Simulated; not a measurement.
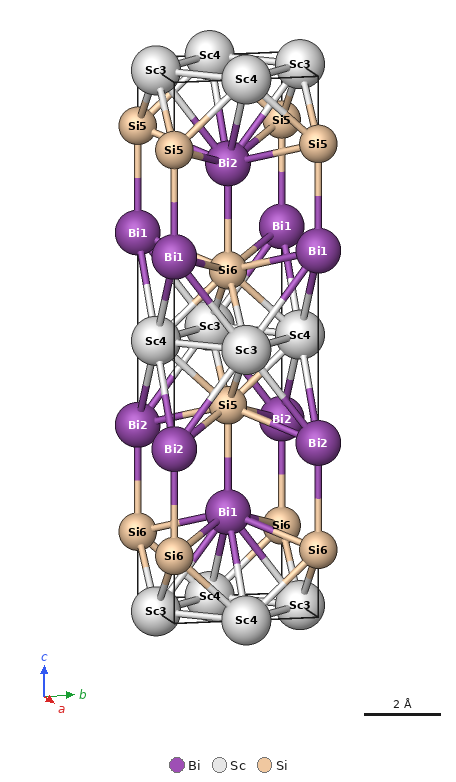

*The starting structure (ball-and-stick view of the cell 2 times as large as that of the calculation, set on its symmetry axes, seen slightly off an axis; atoms are numbered from 1 in the order of the input). An atom can appear more than once, as a periodic image.*

**ScBiSi: geometry relaxation (part 1 of 3)**

The run: geometry relaxation of ScBiSi (I4/mmm, 6 atoms in the cell). Method and program: DFT PBE, scalar-relativistic, plane waves, PAW, no spin polarisation.

The structure derives from a Materials Project entry. It belongs to a series of runs on one base structure; here: Gd -> Bi on all its sites, cell and atoms relaxed. Figures and captions count atoms from 1; the log counts them from 0 in places.

Log
```
basis.fft_grid_basis auto: the FFT boxes are laid along the combinations [[1, 0, 1], [0, 1, 1], [0, 0, 1]] of the cell's own vectors, 3.928, 3.928 and 7.769 Å long. The dense box has 27×27×54 points. Along the cell's own vectors, as sized, it would have 54×54×54, 4.00 times as many. Of the 16 symmetry operations that the crystal satisfies within crystal.symmetry.tolerance (time reversal apart; of a slab, those that keep its plane) the dense box along the cell's own vectors carries 16, and the one as laid loses 12 of those. basis.fft_grid_basis: typed keeps the cell's own vectors: state it where this run's energies or levels are differenced outside the engine with another run's, or held beside a run that keeps those vectors.
Engine: dft, aarch64-unknown-linux-gnu
Pseudopotentials: kind: paw
Pseudopotential: Bi, paw, valence charge 15, recommended cutoff 420 eV (normal), Bi.paw
Pseudopotential: Sc, paw, valence charge 11, recommended cutoff 420 eV (normal), Sc.paw
Pseudopotential: Si, paw, valence charge 4, recommended cutoff 420 eV (normal), Si.paw
Functional definition: PBE
  parameter kappa = 0.804
  parameter beta = 0.06672455060314922
  exchange = pbe_x(kappa = kappa, mu = beta*pi^2/3)
  correlation = pbe_c(beta = beta)
Crystal: 6 atoms, lattice volume = 111.976 Å³
Basis set: ecut = 420 eV, 2197 PW (Γ), FFT grids on a1+a3, a2+a3, a3, exchange–correlation on 54×54×108 points (8 copies of the dense FFT grid, shifted against one another)
Bands: 36, of which v1, the nominal top of the filled ones, is band 30 counted from 1 (29 counted from 0)
Symmetry: 16 space group operations
Space group: I4/mmm (ITA 139), of the structure as read, at distance tolerance 4.8e-5 Å
k-points: 59 of 512
Non-local potential: Bi, projectors of the file, l = 0: 2, l = 1: 2, l = 2: 2, l = 3: 2
Non-local potential: Sc, projectors of the file, l = 0: 3, l = 1: 2, l = 2: 3, l = 3: 1
Non-local potential: Si, projectors of the file, l = 0: 2, l = 1: 2, l = 2: 2
PAW form: soft (Blöchl's): semilocal exchange-correlation on the pseudo side does not see the compensation charge
PAW one-centre angular grid: Bi, 590 points (default); XC on 64 Gauss nodes
PAW one-centre angular grid: Sc, 590 points (default); XC on 64 Gauss nodes
PAW one-centre angular grid: Si, 110 points (default); XC on 64 Gauss nodes
Initial density: superposition of atomic densities (neutral atoms: chi_scale 0, normalization atom), corrected by the library's trained network
Initial wavefunctions: pseudopotential atomic-orbital guess
Functional: x = pbe(κ = 0.804, μ = 0.2195149727645171), c = pbe(β = 0.06672455060314922)
SCF iter   1: F=—  HF=-30335.090309 eV  |F-HF|=—  |Δ(HF+E_count)|=         —  Δρ=7.80e-3  dr2=3.16e-1  ethr=1.77e-3  ⟨swp⟩=6.1  Hψ=9565  notcnv=0
preconditioner: auto → Kerker (q_TF=auto, 2.459 Å⁻¹)  [metal: Δε(μ)=0.038 eV  Ē_g=14.715 eV  σ=0.100 eV  W_gap=0.21  n_scr=32 (ndim 8)  ℏωp=23.3 eV  f_vac=0.000  D(μ)=3.62/eV (n_scr^D=24)]
SCF iter   2: F=—  HF=-30335.064151 eV  |F-HF|=—  |Δ(HF+E_count)|=   2.62e-2  Δρ=2.97e-3  dr2=3.54e-2  ethr=5.26e-4  ⟨swp⟩=2.0  Hψ=2836  notcnv=0  defer=57
SCF iter   3: F=—  HF=-30335.059964 eV  |F-HF|=—  |Δ(HF+E_count)|=   4.19e-3  Δρ=1.26e-3  dr2=7.95e-3  ethr=5.90e-5  ⟨swp⟩=1.3  Hψ=2093  notcnv=0  defer=57
SCF iter   4: F=—  HF=-30335.058940 eV  |F-HF|=—  |Δ(HF+E_count)|=   1.02e-3  Δρ=3.85e-4  dr2=2.55e-4  ethr=1.33e-5  ⟨swp⟩=2.0  Hψ=2439  notcnv=0  defer=57
SCF iter   5: F=—  HF=-30335.058915 eV  |F-HF|=—  |Δ(HF+E_count)|=   2.46e-5  Δρ=1.38e-4  dr2=3.71e-5  ethr=4.25e-7  ⟨swp⟩=2.0  Hψ=2732  notcnv=0  defer=57
SCF iter   6: F=—  HF=-30335.058931 eV  |F-HF|=—  |Δ(HF+E_count)|=   1.53e-5  Δρ=3.68e-5  dr2=2.11e-6  ethr=6.18e-8  ⟨swp⟩=2.0  Hψ=3734  notcnv=0  defer=51
SCF iter   7: F=—  HF=-30335.058931 eV  |F-HF|=—  |Δ(HF+E_count)|=   1.62e-7  Δρ=9.46e-6  dr2=1.60e-7  ethr=3.51e-9  ⟨swp⟩=2.2  Hψ=2798  notcnv=0  defer=51
SCF iter   8: F=-30335.058931 eV  HF=-30335.058931 eV  |F-HF|=1.71e-9  |Δ(HF+E_count)|=   1.02e-8  Δρ=1.62e-6  dr2=4.30e-9  ethr=1.67e-10  ⟨swp⟩=9.8  Hψ=9166  notcnv=0
SCF 1 converged in 8 iterations: F = -30335.058931 eV  dr2 = 4.30e-9
  greatest PAW one-centre occupation: 0.998 electrons in one spin orbital (limit 2), on the Sc atom at site 2 (counted from 0), in its partial waves of l = 0
relax step   1: F+E_penalty+E_count = -30335.05893056 eV  Δ(F+E_penalty+E_count) = +0.000e0 eV  max|allowed force component| = 1.491e0 eV/Å  Δτ_max = 0.0000 Å  P = +22.551 GPa  Ω = 111.976 Å³  (8 SCF iters, dr2 threshold 1.00e-7 eV, accepted)
Crystal: 6 atoms, lattice volume = 127.231 Å³
Basis set: ecut = 420 eV, 2509 PW (Γ), FFT grids on a1+a3, a2+a3, a3, exchange–correlation on 54×54×108 points (8 copies of the dense FFT grid, shifted against one another)
Initial density: handed on by an earlier stage of this run
Initial wavefunctions: those handed on with the density
SCF iter   1: F=—  HF=-30337.608044 eV  |F-HF|=—  |Δ(HF+E_count)|=         —  Δρ=3.14e-2  dr2=9.42e0  ethr=3.10e-3  ⟨swp⟩=9.8  Hψ=10913  notcnv=0
preconditioner: auto → Kerker (q_TF=auto, 2.407 Å⁻¹)  [metal: Δε(μ)=0.019 eV  Ē_g=6.523 eV  σ=0.100 eV  W_gap=0.11  n_scr=32 (ndim 8)  ℏωp=16.1 eV  f_vac=0.000  D(μ)=3.38/eV (n_scr^D=24)]
SCF iter   2: F=—  HF=-30336.861711 eV  |F-HF|=—  |Δ(HF+E_count)|=   7.46e-1  Δρ=1.05e-2  dr2=9.35e-1  ethr=3.10e-3  ⟨swp⟩=3.1  Hψ=3213  notcnv=0  defer=52
SCF iter   3: F=—  HF=-30336.751130 eV  |F-HF|=—  |Δ(HF+E_count)|=   1.11e-1  Δρ=4.85e-3  dr2=2.64e-1  ethr=1.56e-3  ⟨swp⟩=2.0  Hψ=2404  notcnv=0  defer=52
SCF iter   4: F=—  HF=-30336.712523 eV  |F-HF|=—  |Δ(HF+E_count)|=   3.86e-2  Δρ=1.76e-3  dr2=1.05e-2  ethr=4.40e-4  ⟨swp⟩=2.1  Hψ=2789  notcnv=0  defer=52
SCF iter   5: F=—  HF=-30336.711648 eV  |F-HF|=—  |Δ(HF+E_count)|=   8.75e-4  Δρ=7.59e-4  dr2=9.23e-4  ethr=1.74e-5  ⟨swp⟩=2.0  Hψ=2722  notcnv=0  defer=51
SCF iter   6: F=—  HF=-30336.711628 eV  |F-HF|=—  |Δ(HF+E_count)|=   2.01e-5  Δρ=1.68e-4  dr2=5.62e-5  ethr=1.54e-6  ⟨swp⟩=2.0  Hψ=3799  notcnv=0  defer=51
SCF iter   7: F=—  HF=-30336.711584 eV  |F-HF|=—  |Δ(HF+E_count)|=   4.39e-5  Δρ=6.05e-5  dr2=6.04e-6  ethr=9.37e-8  ⟨swp⟩=2.0  Hψ=2808  notcnv=0  defer=51
SCF iter   8: F=-30336.711584 eV  HF=-30336.711585 eV  |F-HF|=7.29e-8  |Δ(HF+E_count)|=   5.79e-7  Δρ=1.15e-5  dr2=2.77e-7  ethr=1.00e-9  ⟨swp⟩=9.0  Hψ=10885  notcnv=0
SCF 2 converged in 8 iterations: F = -30336.711584 eV  dr2 = 2.77e-7
[... from here on the iterations of each SCF are left out, up to the last one ...]
relax step   2: F+E_penalty+E_count = -30336.71158449 eV  Δ(F+E_penalty+E_count) = -1.653e0 eV  max|allowed force component| = 6.180e-1 eV/Å  Δτ_max = 0.1185 Å  P = +7.650 GPa  Ω = 127.231 Å³  energy of the carried Pulay correction = -3.707e-3 eV  (8 SCF iters, dr2 threshold 6.00e-7 eV, accepted)
Crystal: 6 atoms, lattice volume = 136.129 Å³
Basis set: ecut = 420 eV, 2641 PW (Γ), FFT grids on a1+a3, a2+a3, a3, exchange–correlation on 54×54×108 points (8 copies of the dense FFT grid, shifted against one another)
preconditioner: auto → Kerker (q_TF=auto, 2.380 Å⁻¹)  [metal: Δε(μ)=0.003 eV  Ē_g=6.133 eV  σ=0.100 eV  W_gap=0.02  n_scr=32 (ndim 8)  ℏωp=15.6 eV  f_vac=0.000  D(μ)=7.03/eV (n_scr^D=54)]
SCF 3 converged in 8 iterations: F = -30337.116600 eV  dr2 = 1.83e-8
relax step   3: F+E_penalty+E_count = -30337.11660012 eV  Δ(F+E_penalty+E_count) = -4.050e-1 eV  max|allowed force component| = 1.260e-1 eV/Å  Δτ_max = 0.1112 Å  P = +2.471 GPa  Ω = 136.129 Å³  energy of the carried Pulay correction = -5.661e-3 eV  (8 SCF iters, dr2 threshold 6.00e-7 eV, accepted)
Crystal: 6 atoms, lattice volume = 141.206 Å³
Basis set: ecut = 420 eV, 2793 PW (Γ), FFT grids on a1+a3, a2+a3, a3, exchange–correlation on 54×54×108 points (8 copies of the dense FFT grid, shifted against one another)
preconditioner: auto → Kerker (q_TF=auto, 2.366 Å⁻¹)  [metal: Δε(μ)=0.040 eV  Ē_g=5.912 eV  σ=0.100 eV  W_gap=0.22  n_scr=32 (ndim 8)  ℏωp=15.3 eV  f_vac=0.000  D(μ)=4.50/eV (n_scr^D=32)]
the search or the solves at the SCF's close seem to have found levels that the self-consistency loop had missed (the run counts 2). By its estimate they hold under 1e-12 electrons; where the run keeps them, the occupations were computed again with them
SCF 4 converged in 7 iterations: F = -30337.217325 eV  dr2 = 1.55e-7
relax step   4: F+E_penalty+E_count = -30337.21732536 eV  Δ(F+E_penalty+E_count) = -1.007e-1 eV  max|allowed force component| = 3.483e-2 eV/Å  Δτ_max = 0.0350 Å  P = +0.217 GPa  Ω = 141.206 Å³  energy of the carried Pulay correction = -6.715e-3 eV  (7 SCF iters, dr2 threshold 6.00e-7 eV, accepted)
Crystal: 6 atoms, lattice volume = 143.777 Å³
Basis set: ecut = 420 eV, 2791 PW (Γ), FFT grids on a1+a3, a2+a3, a3, exchange–correlation on 54×54×108 points (8 copies of the dense FFT grid, shifted against one another)
preconditioner: auto → Kerker (q_TF=auto, 2.358 Å⁻¹)  [metal: Δε(μ)=0.018 eV  Ē_g=5.795 eV  σ=0.100 eV  W_gap=0.10  n_scr=32 (ndim 8)  ℏωp=15.2 eV  f_vac=0.000  D(μ)=3.66/eV (n_scr^D=24)]
the search or the solves at the SCF's close seem to have found levels that the self-consistency loop had missed (the run counts 2). By its estimate they hold under 1e-12 electrons; where the run keeps them, the occupations were computed again with them
SCF 5 converged in 7 iterations: F = -30337.283637 eV  dr2 = 1.53e-7
relax step   5: F+E_penalty+E_count = -30337.28363733 eV  Δ(F+E_penalty+E_count) = -6.631e-2 eV  max|allowed force component| = 1.866e-1 eV/Å  Δτ_max = 0.0450 Å  P = -0.612 GPa  Ω = 143.777 Å³  energy of the carried Pulay correction = -7.233e-3 eV  (7 SCF iters, dr2 threshold 6.00e-7 eV, accepted)
Crystal: 6 atoms, lattice volume = 144.452 Å³
Basis set: ecut = 420 eV, 2855 PW (Γ), FFT grids on a1+a3, a2+a3, a3, exchange–correlation on 54×54×108 points (8 copies of the dense FFT grid, shifted against one another)
preconditioner: auto → Kerker (q_TF=auto, 2.357 Å⁻¹)  [metal: Δε(μ)=0.011 eV  Ē_g=5.731 eV  σ=0.100 eV  W_gap=0.06  n_scr=32 (ndim 8)  ℏωp=15.1 eV  f_vac=0.000  D(μ)=3.06/eV (n_scr^D=24)]
the search or the solves at the SCF's close seem to have found levels that the self-consistency loop had missed (the run counts 5). By its estimate they hold under 1e-12 electrons; where the run keeps them, the occupations were computed again with them
SCF 6 converged in 6 iterations: F = -30337.322622 eV  dr2 = 5.17e-7
relax step   6: F+E_penalty+E_count = -30337.32262155 eV  Δ(F+E_penalty+E_count) = -3.898e-2 eV  max|allowed force component| = 3.138e-1 eV/Å  Δτ_max = 0.0261 Å  P = -1.159 GPa  Ω = 144.452 Å³  energy of the carried Pulay correction = -7.367e-3 eV  (6 SCF iters, dr2 threshold 6.00e-7 eV, accepted)
Crystal: 6 atoms, lattice volume = 142.907 Å³
Basis set: ecut = 420 eV, 2839 PW (Γ), FFT grids on a1+a3, a2+a3, a3, exchange–correlation on 54×54×108 points (8 copies of the dense FFT grid, shifted against one another)
preconditioner: auto → Kerker (q_TF=auto, 2.361 Å⁻¹)  [metal: Δε(μ)=0.001 eV  Ē_g=5.755 eV  σ=0.100 eV  W_gap=0.01  n_scr=32 (ndim 8)  ℏωp=15.2 eV  f_vac=0.000  D(μ)=3.15/eV (n_scr^D=24)]
SCF 7 converged in 6 iterations: F = -30337.348260 eV  dr2 = 2.50e-7
relax step   7: F+E_penalty+E_count = -30337.34825962 eV  Δ(F+E_penalty+E_count) = -2.564e-2 eV  max|allowed force component| = 1.032e-1 eV/Å  Δτ_max = 0.0393 Å  P = -0.824 GPa  Ω = 142.907 Å³  energy of the carried Pulay correction = -7.059e-3 eV  (6 SCF iters, dr2 threshold 6.00e-7 eV, accepted)
Crystal: 6 atoms, lattice volume = 139.976 Å³
Basis set: ecut = 420 eV, 2735 PW (Γ), FFT grids on a1+a3, a2+a3, a3, exchange–correlation on 54×54×108 points (8 copies of the dense FFT grid, shifted against one another)
preconditioner: auto → Kerker (q_TF=auto, 2.369 Å⁻¹)  [metal: Δε(μ)=0.011 eV  Ē_g=5.817 eV  σ=0.100 eV  W_gap=0.06  n_scr=32 (ndim 8)  ℏωp=15.4 eV  f_vac=0.000  D(μ)=3.18/eV (n_scr^D=24)]
SCF 8 converged in 6 iterations: F = -30337.362326 eV  dr2 = 4.71e-7
relax step   8: F+E_penalty+E_count = -30337.36232612 eV  Δ(F+E_penalty+E_count) = -1.407e-2 eV  max|allowed force component| = 1.034e-1 eV/Å  Δτ_max = 0.0254 Å  P = +0.189 GPa  Ω = 139.976 Å³  energy of the carried Pulay correction = -6.463e-3 eV  (6 SCF iters, dr2 threshold 6.00e-7 eV, accepted)
Crystal: 6 atoms, lattice volume = 140.227 Å³
preconditioner: auto → Kerker (q_TF=auto, 2.368 Å⁻¹)  [metal: Δε(μ)=0.027 eV  Ē_g=5.858 eV  σ=0.100 eV  W_gap=0.15  n_scr=32 (ndim 8)  ℏωp=15.4 eV  f_vac=0.000  D(μ)=3.17/eV (n_scr^D=24)]
SCF 9 converged in 6 iterations: F = -30337.365132 eV  dr2 = 9.11e-8
relax step   9: F+E_penalty+E_count = -30337.36513159 eV  Δ(F+E_penalty+E_count) = -2.805e-3 eV  max|allowed force component| = 3.683e-2 eV/Å  Δτ_max = 0.0206 Å  P = -0.134 GPa  Ω = 140.227 Å³  energy of the carried Pulay correction = -6.515e-3 eV  (6 SCF iters, dr2 threshold 6.00e-7 eV, accepted)
Basis set: ecut = 420 eV, 2735 PW (Γ), FFT grids on a1+a3, a2+a3, a3, exchange–correlation on 64×64×100 points (8 copies of the dense FFT grid, shifted against one another)
Initial wavefunctions: pseudopotential atomic-orbital guess (no wavefunctions were taken with the density)
preconditioner: auto → Kerker (q_TF=auto, 2.368 Å⁻¹)  [metal: Δε(μ)=0.017 eV  Ē_g=5.847 eV  σ=0.100 eV  W_gap=0.10  n_scr=32 (ndim 8)  ℏωp=15.4 eV  f_vac=0.000  D(μ)=3.20/eV (n_scr^D=24)]
SCF 10 converged in 6 iterations: F = -30337.413742 eV  dr2 = 4.90e-9
```

Time and hardware: the PBE cell relaxation behind this (6 atoms in its input) needed 53 s (wall time) on 8 threads of Arm Neoverse V1, with a peak memory of 0.81 GiB. The command was `dft run input.yaml --threads 8 --pin off --max-ram 14336MiB --backend cpu --events-out ev --progress --plain --runs-dir out`. The host was shared, so the time is rough. The program was a development build.
